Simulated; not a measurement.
# Al2Pt with a Pt vacancy: unfolded bands, part 3 of 3

Aim: the bands of Al2Pt with a Pt vacancy unfolded onto the small cell's zone, to see what the defect does to them. Spin–orbit coupling is left out of the bands throughout.

DFT, PBE, plane-wave PAW, default files, scalar-relativistic.

So far. Step 2 (The host crystal): At the Fermi level the DOS is 1.21 states/eV a cell, and on the broadened curves Al 3p holds 67 % of the total there.

The database entry behind the starting cell differs from later determinations by our own check (0.1 to 0.3 % short, probably kX units), so it need not match the best structure at ambient conditions.

## (4) Effective bands (continued)

Broadened DOS, unweighted empty DOS against E, zero at the Fermi level; read off at these points:

```
E (eV)  broadened DOS, unweighted empty DOS (states/eV/cell)
 -0.93                                                1.3e-4
 -0.62                                                0.0229
 -0.23                                                  1.48
 -0.03                                                  4.29
  0.07                                                  5.94
  0.47                                                  8.94
  0.78                                                  6.75
  1.07                                                  6.02
  1.48                                                  5.80
  1.77                                                  3.47
  2.08                                                  4.59
  2.38                                                  6.32
  2.48                                                  6.07
  2.77                                                  3.99
  3.17                                                  10.7
  3.48                                                  15.0
```

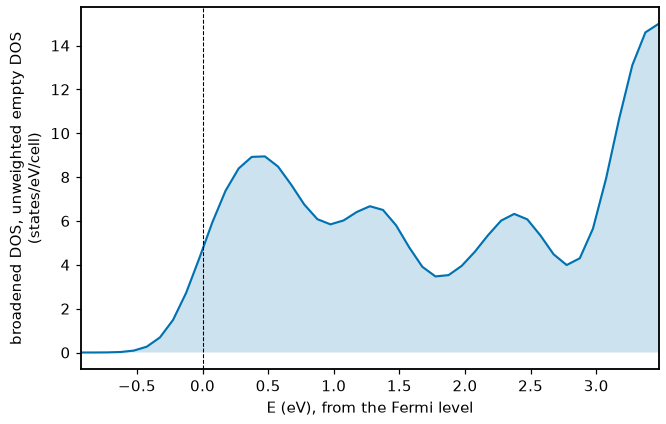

Broadened DOS, unweighted empty DOS against E.

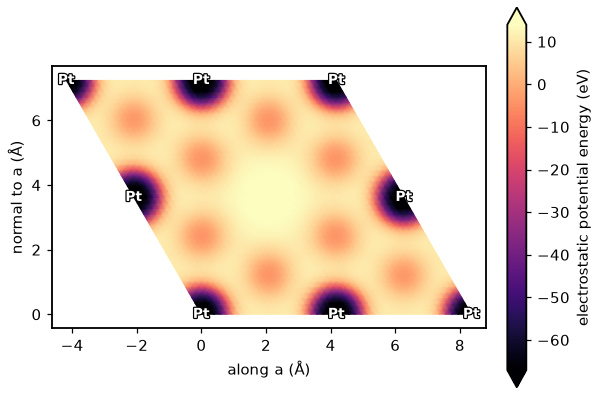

Electrostatic potential energy in the ac plane at fractional y = 0.500, through the centre, with atoms of Pt within 0.45 Å of it. With pseudopotentials it is smooth inside the atoms' cores, unlike the true potential.

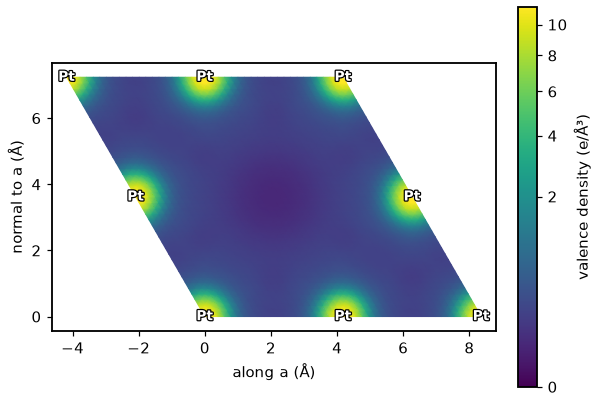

Valence density in the ac plane at fractional y = 0.500, through the centre, with atoms of Pt within 0.45 Å of it. It is the smooth field of the valence electrons, not physical close to the nuclei. The colour scale is stretched toward low values.

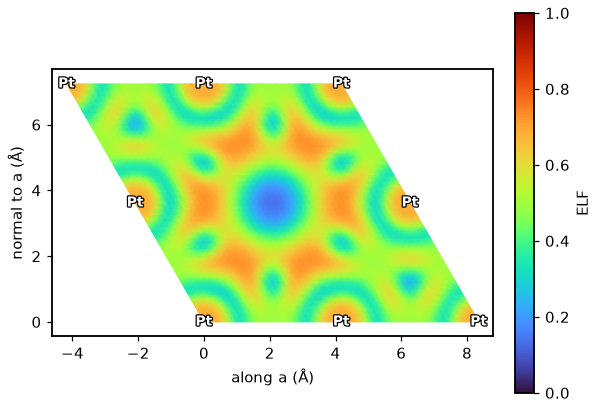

ELF in the ac plane at fractional y = 0.500, through the centre, with atoms of Pt within 0.45 Å of it. It is the smooth field of the valence electrons, not physical close to the nuclei.

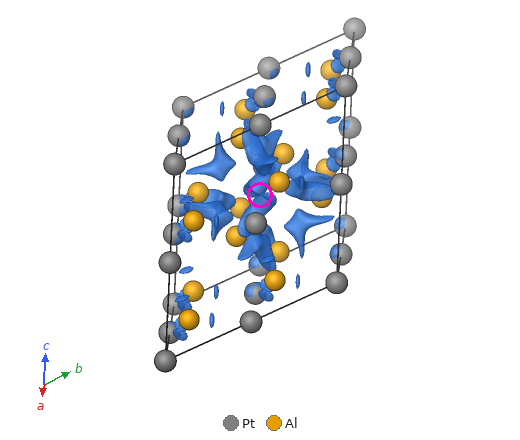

Surface of ELF = 0.66. A ring marks the centre wherever it is empty.

The spectra weight each projected shell by its atomic cross section (Dirac–Hartree–Slater) and angular factor, for linear light with the analyser at 0° from the polarisation. Broadening, on top of any smearing of the DOS itself: a Gaussian of 0.45 eV and a Lorentzian of 0.2 eV plus 0.05 times the binding energy (full widths), Fermi edge at 300 K. Curves are cut 10 eV under the photon energy, above any shell that the free atom's threshold puts out of reach, or at the lower edge of the window: 11.2 eV at 21.2 eV, 11.9 eV at 100 eV, 11.9 eV at 1486.7 eV, 11.9 eV at 5950 eV and 11.9 eV at 8047.8 eV. A star in tables and legends marks shells that hold the states left over by the projection (1.0 % of the filled ones), a stand-in for orbitals that the files don't project on. Dipole terms alone, which is rough above 3 keV; no background, satellites or final-state effects.

Share of each shell in the spectrum's area (%), by photon energy:

```
shell  21.2 eV  100 eV  1486.7 eV  5950 eV  8047.8 eV
Al 3s      2.9     7.3        4.5      3.4        3.7
Al 3p      0.7    10.1        0.7      0.1        0.1
Pt 6s      0.2     0.4        1.3      3.2        4.5
Pt 5d     95.8    82.2       93.5     93.1       91.5
```

Cross sections used, in Mb an electron:

```
shell  21.2 eV  100 eV  1486.7 eV  5950 eV  8047.8 eV
Al 3s     0.15   0.053     3.5e-4   1.0e-5     4.3e-6
Al 3p    0.070   0.040     4.0e-5   3.1e-7     1.0e-7
Pt 6s    0.067  0.0087     2.6e-4   2.4e-5     1.4e-5
Pt 5d      3.6    0.15     0.0022   8.3e-5     3.4e-5
```

States with weight above 0.08 nearest the zero at Γ of the zone, within the window kept, -9.0 to 3.8 eV (levels that the program groups as degenerate share a row):

```
E (eV)  weight, total
 -5.99           0.08
 -5.03           2.38
 -4.45           0.21
 -3.73           1.63
  2.20           0.15
  2.99           0.99
```

States with weight above 0.08 nearest the zero at X of the zone, within the window kept, -9.0 to 3.8 eV (levels that the program groups as degenerate share a row):

```
E (eV)  weight, total
 -3.65           0.13
 -3.50           0.47
 -3.33           0.58
 -3.28           0.33
 -2.28           0.20
 -1.64           1.00
 -1.44           0.98
  2.20           0.76
  2.68           0.55
  3.51           0.32
```

The largest force component on a free atom is 0.007 eV/Å, so the atoms are at rest for these settings too. At the Fermi level the DOS is 11.51 states/eV a cell, and on the broadened curves Al 3p holds 64 % of the total there.

## (5) Outcome

```yaml
least_gap_of_the_main_run_on_its_meshes_and_path: under 0.05 eV or none
weight_of_the_stored_levels_near_the_edges_6_ev_each_way_at_most_held_by_levels_of_under_half_a_state: 44 %, in 23.3 levels a point
strongest_listed_peak_within_13_ev_of_the_zero_at_1486p7_ev: 3.8 eV binding, mostly Pt 5d
strongest_listed_peak_within_13_ev_of_the_zero_at_21p2_ev: 3.8 eV binding, mostly Pt 5d
pt_5d_centre_of_the_filled_part: -4.18 eV (9.1 states an atom)
```

In Al2Pt with a Pt vacancy, 29 % of the unfolded weight of the stored levels near the edges (6 eV each way at most) lies in levels of weight 0.8 or more, which follow one band of the small cell, and 44 % in levels under 0.5 (counting the strongest levels, 40 or so a point); close or degenerate levels can share a band's weight without a visible splitting, and the cell has no clear gap on its mesh. At 21.2 eV the valence spectrum has its highest listed peaks within 10.8 eV at 3.8 eV (Pt 5d) and 4.5 eV (Pt 5d). At 1486.7 eV the valence spectrum has its highest listed peaks within 11.5 eV at 3.8 eV (Pt 5d) and 4.5 eV (Pt 5d). The shell named is the one with most of the intensity, cross sections included, not always the one with most states there. Spin–orbit coupling is left out, which matters for the heavy atoms here. Point labels of the unfolded spectra are those of the small cell's ideal zone; band tables of other cells use their own zones, and a strained cell shifts the points a little. One cell of 23 atoms and one direction of each star were sampled; over many such cells the split levels would merge into broadened bands.

Wall times in the study that this comes from, which may hold more runs than are used here (PBE, cutoff 420 eV), all on 4 threads of AMD EPYC 7B13 (Zen 3), shared host:

| run | formula | atoms | k-mesh | dense mesh | wall time |
| --- | --- | --- | --- | --- | --- |
| SCF, bands and DOS | Al2Pt | 3 | 12×12×12 | 16×16×16 | 3.8 s |
| relaxation of atoms | Al16Pt7 | 23 | 4×4×4 | – | 8.2 s |
| SCF, states at listed k-points and DOS | Al16Pt7 | 23 | 4×4×4 | – | 29 s |

[Logs are printed without paths, hosts, clocks, repeated set-up lines and the standing remarks that a program may print on its own settings, such as how far it seeks lower states.]

[Hosts, paths, dates, database ids (printed as entryN), source tags and the programs' standing remarks are cut or masked in the printed files.]

[Maps of the electrostatic potential energy from the program leave out the sawtooth potential of an applied field or a dipole correction, so their vacuum need not be flat; work functions include it.]
